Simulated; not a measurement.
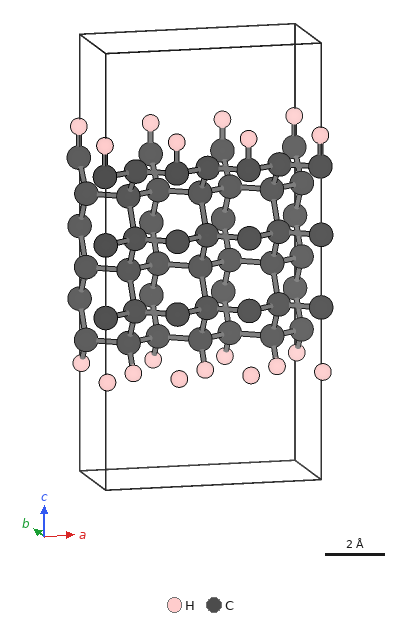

*The structure as given in the input (ball-and-stick view of the 3 × 1 repeat of the cell, with the vacuum cut short, seen slightly off an axis). An atom can appear more than once, as a periodic image.*

Near neighbours in the periodic cell (some may lie outside the picture): H has 1 C at 1.08 to 1.14 Å; C has 3 C at 1.43 to 1.55 Å and 1 H at 1.08 to 1.14 Å; C has 4 C at 1.48 to 1.60 Å; C has 3 C at 1.43 to 1.48 Å.

**C4H: geometry relaxation (part 1 of 3)**

- system: C4H (slab, 15 atoms in the cell)
- method: DFT PBE, scalar-relativistic, plane waves, PAW, spin-polarised

The structure derives from an entry of the Crystallography Open Database. The input holds or restrains some coordinates. Forces given for the steps count only the free coordinates.

### What the program printed
```
Engine: dft, x86_64-unknown-linux-gnu
Pseudopotentials: kind: paw
Pseudopotential: H, paw, valence charge 1, recommended cutoff 420 eV (normal), H.paw
Pseudopotential: C, paw, valence charge 4, recommended cutoff 420 eV (normal), C.paw
Functional definition: PBE
  parameter kappa = 0.804
  parameter beta = 0.06672455060314922
  exchange = pbe_x(kappa = kappa, mu = beta*pi^2/3)
  correlation = pbe_c(beta = beta)
Crystal: 15 atoms, lattice volume = 236.709 Å³
Basis set: ecut = 420 eV, 4585 PW (Γ), exchange–correlation on 36×48×360 points (8 copies of the dense FFT grid, shifted against one another)
Bands: 41, of which v1, the nominal top of the filled ones, is band 26 counted from 1 (25 counted from 0)
Symmetry: 2 space group operations
k-points: 30 of 80 (time reversal used)
Non-local potential: H, projectors of the file, l = 0: 2, l = 1: 1
Non-local potential: C, projectors of the file, l = 0: 2, l = 1: 2, l = 2: 1
PAW form: soft (Blöchl's): semilocal exchange-correlation on the pseudo side does not see the compensation charge
PAW one-centre angular grid: H, 110 points (default); XC on 64 Gauss nodes
PAW one-centre angular grid: C, 110 points (default); XC on 64 Gauss nodes
Initial density: superposition of atomic densities (neutral atoms: chi_scale 0, normalization atom)
Starting moments: Σ|m| = 1 μB on 1 of 15 sites
Initial wavefunctions: pseudopotential atomic-orbital guess
Functional: x = pbe(κ = 0.804, μ = 0.2195149727645171), c = pbe(β = 0.06672455060314922)
SCF iter   1: F=—  HF=-3059.011940 eV  |F-HF|=—  |Δ(HF+E_count)|=         —  Δρ=4.44e-2 (↑4.35e-2 ↓4.44e-2)  dr2=1.60e1  dr2_m=3.07e-1  M=0.339 μB ∫|m|=0.438 μB  β_m=0.30  ethr=3.10e-3  p=0.000 e·Å  D=2.68e-7 V/Å  ΔV_dip=-0.00 eV  dr2_dipole=2.64e-2  V_vac-E_F(+/−)=8.29/8.29 eV  ⟨swp⟩=9.5  Hψ=15829  notcnv=0  defer=124
efield: sawtooth ramp at fractional position 0.9291 (placed from the atoms, in the widest stretch of the axis that holds none; the zero of the levels goes with the place), width 0.1000; the density the first Hamiltonian is built on has a dipole p = 0.000 e·Å; the dipole correction subtracts the counter field D = 2.68e-7 V/Å, which shifts the + side's vacuum level by -0.00 eV against the − side's; the planar-averaged density in the ramp window peaks in size at 2.2e-6 e/Å³
preconditioner: auto → Resta (q_TF=auto, 2.112 Å⁻¹)  ε∞=2.0  [insulator: Δε(μ)=0.063 eV  Ē_g=17.150 eV  σ=0.050 eV  W_gap=0.63  n_scr=34 (ndim 8)  ℏωp=17.2 eV  f_vac=0.596  D(μ)=1.61/eV (n_scr^D=8)  ε∞_Penn≈2.0  vacuum switching on, ρ_ref=2.1e-2 e/Å³]
spin=Collinear: Resta preconditioning applied to the charge; magnetization (m = ρ↑ − ρ↓) channel mixes plain (no charge-response kernel on spin).
SCF iter   2: F=—  HF=-3055.991188 eV  |F-HF|=—  |Δ(HF+E_count)|=    3.02e0  Δρ=3.03e-2 (↑2.88e-2 ↓3.03e-2)  dr2=6.26e0  dr2_m=1.82e-1  M=0.374 μB ∫|m|=0.455 μB  β_m=0.30  ethr=3.10e-3  p=-0.038 e·Å  D=-2.89e-2 V/Å  ΔV_dip=0.76 eV  dr2_dipole=1.81e-3  V_vac-E_F(+/−)=6.18/5.42 eV  ⟨swp⟩=3.2  Hψ=5102  notcnv=0  defer=584  κ⁻¹=1.0e0(r=1)
SCF iter   3: F=—  HF=-3054.310919 eV  |F-HF|=—  |Δ(HF+E_count)|=    1.68e0  Δρ=1.21e-2 (↑9.35e-3 ↓1.21e-2)  dr2=4.48e-1  dr2_m=1.03e-1  M=0.382 μB ∫|m|=0.450 μB  β_m=0.30  ethr=3.10e-3  p=-0.063 e·Å  D=-4.79e-2 V/Å  ΔV_dip=1.26 eV  dr2_dipole=1.62e-4  V_vac-E_F(+/−)=3.39/2.13 eV  ⟨swp⟩=6.0  Hψ=6873  notcnv=0  defer=574  κ⁻¹=1.4e-2(r=2)
SCF iter   4: F=—  HF=-3054.326262 eV  |F-HF|=—  |Δ(HF+E_count)|=   1.53e-2  Δρ=6.23e-3 (↑5.42e-3 ↓6.23e-3)  dr2=3.12e-2  dr2_m=6.31e-2  M=0.396 μB ∫|m|=0.449 μB  β_m=0.30  ethr=8.79e-4  p=-0.062 e·Å  D=-4.72e-2 V/Å  ΔV_dip=1.24 eV  dr2_dipole=5.45e-4  V_vac-E_F(+/−)=3.46/2.22 eV  ⟨swp⟩=3.7  Hψ=4169  notcnv=0  defer=564  κ⁻¹=1.7e-3(r=3)
SCF iter   5: F=—  HF=-3054.374290 eV  |F-HF|=—  |Δ(HF+E_count)|=   4.80e-2  Δρ=4.71e-3 (↑4.19e-3 ↓4.71e-3)  dr2=8.15e-3  dr2_m=3.93e-2  M=0.429 μB ∫|m|=0.471 μB  β_m=0.30  ethr=6.12e-5  p=-0.069 e·Å  D=-5.26e-2 V/Å  ΔV_dip=1.38 eV  dr2_dipole=1.57e-4  V_vac-E_F(+/−)=3.41/2.03 eV  ⟨swp⟩=3.4  Hψ=3925  notcnv=0  defer=573  κ⁻¹=1.0e-3(r=4)
SCF iter   6: F=—  HF=-3054.405180 eV  |F-HF|=—  |Δ(HF+E_count)|=   3.09e-2  Δρ=3.53e-3 (↑3.48e-3 ↓3.53e-3)  dr2=1.29e-3  dr2_m=2.60e-2  M=0.463 μB ∫|m|=0.497 μB  β_m=0.30  ethr=1.60e-5  p=-0.076 e·Å  D=-5.77e-2 V/Å  ΔV_dip=1.51 eV  dr2_dipole=1.49e-9  V_vac-E_F(+/−)=3.46/1.95 eV  ⟨swp⟩=2.7  Hψ=4323  notcnv=0  defer=565  κ⁻¹=6.0e-5(r=5)
SCF iter   7: F=—  HF=-3054.423476 eV  |F-HF|=—  |Δ(HF+E_count)|=   1.83e-2  Δρ=2.84e-3 (↑2.76e-3 ↓2.84e-3)  dr2=1.72e-4  dr2_m=1.69e-2  M=0.482 μB ∫|m|=0.513 μB  β_m=1.20  ethr=2.53e-6  p=-0.076 e·Å  D=-5.82e-2 V/Å  ΔV_dip=1.53 eV  dr2_dipole=3.23e-7  V_vac-E_F(+/−)=3.43/1.90 eV  ⟨swp⟩=3.0  Hψ=3884  notcnv=0  defer=565
Mixer restart at iter 7: flushing history
spin-set hold released at iteration 7 (site moments contracting): the magnetisation degrees of freedom join the quasi-Newton model from the next iteration; the mixer history was flushed
SCF iter   8: F=—  HF=-3054.455675 eV  |F-HF|=—  |Δ(HF+E_count)|=   3.22e-2  Δρ=1.83e-3 (↑1.40e-3 ↓1.83e-3)  dr2=2.36e-3  dr2_m=5.40e-3  M=0.601 μB ∫|m|=0.624 μB  β_m=1.20  ethr=3.37e-7  p=-0.076 e·Å  D=-5.84e-2 V/Å  ΔV_dip=1.53 eV  dr2_dipole=1.55e-4  V_vac-E_F(+/−)=3.41/1.88 eV  ⟨swp⟩=4.7  Hψ=6867  notcnv=0  defer=561  κ⁻¹=1.0e0(r=1)
density mixer auto → broyden: gapped, with many states about μ (density of states about μ 0.30 of a free-electron gas's, 34 screened modes)
SCF iter   9: F=—  HF=-3054.464432 eV  |F-HF|=—  |Δ(HF+E_count)|=   8.76e-3  Δρ=1.03e-3 (↑6.89e-4 ↓1.03e-3)  dr2=1.60e-3  dr2_m=1.34e-3  M=0.648 μB ∫|m|=0.677 μB  β_m=1.20  ethr=3.37e-7  p=-0.074 e·Å  D=-5.64e-2 V/Å  ΔV_dip=1.48 eV  dr2_dipole=4.87e-5  V_vac-E_F(+/−)=3.36/1.88 eV  ⟨swp⟩=3.7  Hψ=5624  notcnv=0  defer=552  κ⁻¹=1.4e-1(r=2)
SCF iter  10: F=—  HF=-3054.470100 eV  |F-HF|=—  |Δ(HF+E_count)|=   5.67e-3  Δρ=7.06e-4 (↑5.90e-4 ↓7.06e-4)  dr2=9.83e-4  dr2_m=6.64e-4  M=0.721 μB ∫|m|=0.756 μB  β_m=1.20  ethr=3.37e-7  p=-0.071 e·Å  D=-5.44e-2 V/Å  ΔV_dip=1.43 eV  dr2_dipole=1.70e-5  V_vac-E_F(+/−)=3.33/1.90 eV  ⟨swp⟩=3.6  Hψ=5129  notcnv=0  defer=552  κ⁻¹=1.6e-2(r=3)
SCF iter  11: F=—  HF=-3054.471014 eV  |F-HF|=—  |Δ(HF+E_count)|=   9.14e-4  Δρ=4.52e-4 (↑4.18e-4 ↓4.52e-4)  dr2=2.36e-4  dr2_m=3.34e-4  M=0.733 μB ∫|m|=0.777 μB  β_m=1.20  ethr=3.37e-7  p=-0.069 e·Å  D=-5.27e-2 V/Å  ΔV_dip=1.38 eV  dr2_dipole=1.78e-6  V_vac-E_F(+/−)=3.31/1.92 eV  ⟨swp⟩=3.6  Hψ=5136  notcnv=0  defer=551  κ⁻¹=1.5e-2(r=4)
SCF iter  12: F=—  HF=-3054.472014 eV  |F-HF|=—  |Δ(HF+E_count)|=   1.00e-3  Δρ=1.94e-4 (↑1.94e-4 ↓1.93e-4)  dr2=6.91e-5  dr2_m=5.71e-5  M=0.725 μB ∫|m|=0.764 μB  β_m=1.20  ethr=3.37e-7  p=-0.070 e·Å  D=-5.33e-2 V/Å  ΔV_dip=1.40 eV  dr2_dipole=1.54e-8  V_vac-E_F(+/−)=3.32/1.92 eV  ⟨swp⟩=3.4  Hψ=4676  notcnv=0  defer=547  κ⁻¹=5.0e-3(r=5)
SCF iter  13: F=—  HF=-3054.472216 eV  |F-HF|=—  |Δ(HF+E_count)|=   2.02e-4  Δρ=8.45e-5 (↑8.44e-5 ↓8.45e-5)  dr2=1.83e-5  dr2_m=1.07e-5  M=0.725 μB ∫|m|=0.765 μB  β_m=1.20  ethr=4.41e-8  p=-0.070 e·Å  D=-5.34e-2 V/Å  ΔV_dip=1.40 eV  dr2_dipole=9.41e-7  V_vac-E_F(+/−)=3.32/1.92 eV  ⟨swp⟩=35.8  Hψ=36030  notcnv=0  κ⁻¹=1.9e-3(r=6)
SCF iter  14: F=-3054.472273 eV  HF=-3054.472268 eV  |F-HF|=4.57e-6  |Δ(HF+E_count)|=   5.24e-5  Δρ=2.25e-5 (↑2.25e-5 ↓2.06e-5)  dr2=2.26e-6  dr2_m=5.26e-8  M=0.726 μB ∫|m|=0.766 μB  ethr=3.59e-8  p=-0.070 e·Å  D=-5.32e-2 V/Å  ΔV_dip=1.40 eV  dr2_dipole=3.45e-9  V_vac-E_F(+/−)=3.32/1.92 eV  ⟨swp⟩=19.6  Hψ=23712  notcnv=0
SCF 1 converged in 14 iterations: F = -3054.472273 eV  dr2 = 2.26e-6
  Residual-converged pass: ⟨swp⟩=1.0  Hψ=2700  notcnv=0  max |occ|·‖R‖ = 7.1e-9 eV (tolerance 1.0e-8 eV)  dr2=2.26e-6  dr2_m=5.26e-8  dr2_onsite=1.12e-6  max |Δocc| = 4.7e-11
  greatest PAW one-centre occupation: 0.686 electrons in one spin orbital (limit 2), on the C atom at site 13 (counted from 0), in its partial waves of l = 0
relax step   1: F+E_penalty+E_count = -3054.47227294 eV  Δ(F+E_penalty+E_count) = +0.000e0 eV  max|allowed force component| = 4.224e0 eV/Å  Δτ_max = 0.0000 Å  (14 SCF iters, dr2 threshold 2.25e-5 eV, accepted)
Initial density: handed on by an earlier stage of this run
Starting moments: Σ|m| = 1 μB on 1 of 15 sites; this step starts from the density that it was given
Initial wavefunctions: those handed on with the density
iter 1 solved again at ethr=3.25e-4 eV; its pass at ethr=3.10e-3 eV (dr2=1.66e-1 eV) is discarded
SCF iter   1: F=—  HF=-3055.278367 eV  |F-HF|=—  |Δ(HF+E_count)|=         —  Δρ=8.77e-3 (↑5.27e-3 ↓8.77e-3)  dr2=1.47e-1  dr2_m=6.17e-2  M=0.877 μB ∫|m|=0.948 μB  β_m=1.20  ethr=3.25e-4  p=-0.070 e·Å  D=-5.32e-2 V/Å  ΔV_dip=1.40 eV  dr2_dipole=9.20e-5  V_vac-E_F(+/−)=3.28/1.89 eV  ⟨swp⟩=1.8  Hψ=10611  notcnv=0  defer=572
efield: sawtooth ramp at fractional position 0.9291 (handed on by an earlier solve), width 0.1000; the density the first Hamiltonian is built on has a dipole p = -0.070 e·Å; the dipole correction subtracts the counter field D = -5.32e-2 V/Å, which shifts the + side's vacuum level by +1.40 eV against the − side's; the planar-averaged density in the ramp window peaks in size at 2.6e-6 e/Å³
preconditioner: auto → Resta (q_TF=auto, 2.112 Å⁻¹)  ε∞=2.2  [insulator: Δε(μ)=0.061 eV  Ē_g=15.599 eV  σ=0.050 eV  W_gap=0.61  n_scr=34 (ndim 8)  ℏωp=17.2 eV  f_vac=0.612  D(μ)=0.79/eV (n_scr^D=6)  ε∞_Penn≈2.2  vacuum switching on, ρ_ref=1.8e-2 e/Å³]
spin=Collinear: Resta preconditioning applied to the charge; magnetization (m = ρ↑ − ρ↓) channel mixes plain (no charge-response kernel on spin).
SCF iter   2: F=—  HF=-3055.418852 eV  |F-HF|=—  |Δ(HF+E_count)|=   1.40e-1  Δρ=3.70e-3 (↑3.15e-3 ↓3.70e-3)  dr2=5.68e-2  dr2_m=2.78e-3  M=0.962 μB ∫|m|=1.011 μB  β_m=1.20  ethr=2.89e-4  p=-0.072 e·Å  D=-5.47e-2 V/Å  ΔV_dip=1.44 eV  dr2_dipole=3.36e-4  V_vac-E_F(+/−)=3.31/1.88 eV  ⟨swp⟩=3.3  Hψ=3961  notcnv=0  defer=572  κ⁻¹=1.0e0(r=1)
preconditioner: auto → LDOS  [metal: Δε(μ)=0.043 eV  Ē_g=15.615 eV  σ=0.050 eV  W_gap=0.46  n_scr=34 (ndim 8)  ℏωp=17.2 eV  f_vac=0.612  D(μ)=0.48/eV (n_scr^D=4)]
spin=Collinear: LDOS preconditioning applied to the charge; magnetization (m = ρ↑ − ρ↓) channel mixes plain (no charge-response kernel on spin).
density mixer auto → broyden: no gap read (density of states about μ 0.18 of a free-electron gas's, 34 screened modes)
SCF iter   3: F=—  HF=-3055.415119 eV  |F-HF|=—  |Δ(HF+E_count)|=   3.73e-3  Δρ=1.85e-3 (↑1.85e-3 ↓1.77e-3)  dr2=1.66e-2  dr2_m=9.66e-5  M=0.986 μB ∫|m|=1.043 μB  β_m=1.20  ethr=1.11e-4  p=-0.069 e·Å  D=-5.28e-2 V/Å  ΔV_dip=1.39 eV  dr2_dipole=8.37e-4  V_vac-E_F(+/−)=3.28/1.89 eV  ⟨swp⟩=2.4  Hψ=3911  notcnv=0  defer=575  κ⁻¹=1.4e-1(r=2)
SCF iter   4: F=—  HF=-3055.414284 eV  |F-HF|=—  |Δ(HF+E_count)|=   8.35e-4  Δρ=8.83e-4 (↑8.83e-4 ↓8.01e-4)  dr2=3.18e-3  dr2_m=4.72e-5  M=0.983 μB ∫|m|=1.044 μB  β_m=1.20  ethr=3.26e-5  p=-0.063 e·Å  D=-4.78e-2 V/Å  ΔV_dip=1.26 eV  dr2_dipole=1.71e-4  V_vac-E_F(+/−)=3.21/1.96 eV  ⟨swp⟩=2.4  Hψ=3246  notcnv=0  defer=578  κ⁻¹=3.4e-2(r=3)
SCF iter   5: F=—  HF=-3055.414552 eV  |F-HF|=—  |Δ(HF+E_count)|=   2.68e-4  Δρ=2.86e-4 (↑2.36e-4 ↓2.86e-4)  dr2=2.37e-4  dr2_m=6.03e-6  M=0.978 μB ∫|m|=1.038 μB  β_m=1.20  ethr=6.23e-6  p=-0.058 e·Å  D=-4.42e-2 V/Å  ΔV_dip=1.16 eV  dr2_dipole=1.03e-6  V_vac-E_F(+/−)=3.16/2.00 eV  ⟨swp⟩=2.3  Hψ=3462  notcnv=0  defer=578  κ⁻¹=3.0e-3(r=4)
SCF iter   6: F=—  HF=-3055.414683 eV  |F-HF|=—  |Δ(HF+E_count)|=   1.31e-4  Δρ=1.07e-4 (↑1.06e-4 ↓1.07e-4)  dr2=4.53e-5  dr2_m=8.01e-7  M=0.978 μB ∫|m|=1.038 μB  β_m=1.20  ethr=4.65e-7  p=-0.057 e·Å  D=-4.36e-2 V/Å  ΔV_dip=1.14 eV  dr2_dipole=1.56e-7  V_vac-E_F(+/−)=3.14/2.00 eV  ⟨swp⟩=2.4  Hψ=3402  notcnv=0  defer=578  κ⁻¹=5.1e-4(r=5)
SCF iter   7: F=-3055.414741 eV  HF=-3055.414726 eV  |F-HF|=1.54e-5  |Δ(HF+E_count)|=   4.30e-5  Δρ=3.99e-5 (↑3.68e-5 ↓3.99e-5)  dr2=7.76e-6  dr2_m=1.54e-7  M=0.979 μB ∫|m|=1.038 μB  ethr=8.88e-8  p=-0.057 e·Å  D=-4.33e-2 V/Å  ΔV_dip=1.14 eV  dr2_dipole=8.14e-8  V_vac-E_F(+/−)=3.14/2.00 eV  ⟨swp⟩=26.8  Hψ=27853  notcnv=0
SCF 2 converged in 7 iterations: F = -3055.414741 eV  dr2 = 7.76e-6
[... from here on the iterations of each SCF are left out, up to the last one ...]
relax step   2: F+E_penalty+E_count = -3055.41474137 eV  Δ(F+E_penalty+E_count) = -9.425e-1 eV  max|allowed force component| = 3.028e0 eV/Å  Δτ_max = 0.1948 Å  (7 SCF iters, dr2 threshold 1.00e-4 eV, accepted)
efield: sawtooth ramp at fractional position 0.9291 (handed on by an earlier solve), width 0.1000; the density the first Hamiltonian is built on has a dipole p = -0.057 e·Å; the dipole correction subtracts the counter field D = -4.33e-2 V/Å, which shifts the + side's vacuum level by +1.14 eV against the − side's; the planar-averaged density in the ramp window peaks in size at 2.2e-6 e/Å³
preconditioner: auto → Resta (q_TF=auto, 2.112 Å⁻¹)  ε∞=2.2  [insulator: Δε(μ)=0.149 eV  Ē_g=15.584 eV  σ=0.050 eV  W_gap=0.96  n_scr=34 (ndim 8)  ℏωp=17.2 eV  f_vac=0.612  D(μ)=0.03/eV (n_scr^D=0)  ε∞_Penn≈2.2  vacuum switching on, ρ_ref=1.8e-2 e/Å³]
spin=Collinear: Resta preconditioning applied to the charge; magnetization (m = ρ↑ − ρ↓) channel mixes plain (no charge-response kernel on spin).
density mixer auto → broyden: gapped, where msr1 would fit the directions that read negative (density of states about μ 0.14 of a free-electron gas's, 34 screened modes)
SCF 3 converged in 6 iterations: F = -3055.971898 eV  dr2 = 3.45e-5
relax step   3: F+E_penalty+E_count = -3055.97189811 eV  Δ(F+E_penalty+E_count) = -5.572e-1 eV  max|allowed force component| = 1.063e0 eV/Å  Δτ_max = 0.1971 Å  (6 SCF iters, dr2 threshold 1.00e-4 eV, accepted)
efield: sawtooth ramp at fractional position 0.9291 (handed on by an earlier solve), width 0.1000; the density the first Hamiltonian is built on has a dipole p = -0.055 e·Å; the dipole correction subtracts the counter field D = -4.20e-2 V/Å, which shifts the + side's vacuum level by +1.10 eV against the − side's; the planar-averaged density in the ramp window peaks in size at 1.6e-6 e/Å³
preconditioner: auto → LDOS  [metal: Δε(μ)=0.020 eV  Ē_g=15.560 eV  σ=0.050 eV  W_gap=0.22  n_scr=34 (ndim 8)  ℏωp=17.2 eV  f_vac=0.612  D(μ)=0.27/eV (n_scr^D=2)]
spin=Collinear: LDOS preconditioning applied to the charge; magnetization (m = ρ↑ − ρ↓) channel mixes plain (no charge-response kernel on spin).
preconditioner: auto → Resta (q_TF=auto, 2.112 Å⁻¹)  ε∞=2.2  [insulator: Δε(μ)=0.088 eV  Ē_g=15.567 eV  σ=0.050 eV  W_gap=0.79  n_scr=34 (ndim 8)  ℏωp=17.2 eV  f_vac=0.612  D(μ)=0.13/eV (n_scr^D=2)  ε∞_Penn≈2.2  vacuum switching on, ρ_ref=1.8e-2 e/Å³]
spin=Collinear: Resta preconditioning applied to the charge; magnetization (m = ρ↑ − ρ↓) channel mixes plain (no charge-response kernel on spin).
density mixer auto → broyden: gapped, where msr1 would fit the directions that read negative (density of states about μ 0.17 of a free-electron gas's, 34 screened modes)
SCF 4 converged in 6 iterations: F = -3056.151915 eV  dr2 = 2.72e-5
```

Cost: the PBE relaxation behind this (15 atoms in its input) took 5.2 min of wall time on 2 threads of Intel Xeon at 2.7 GHz, with a peak memory of 0.78 GiB. Command: `dft run input.yaml --threads 2 --pin off --max-ram 5120MiB --backend cpu --events-out ev --progress --plain --runs-dir out`. The host was shared, and the program was a development build.
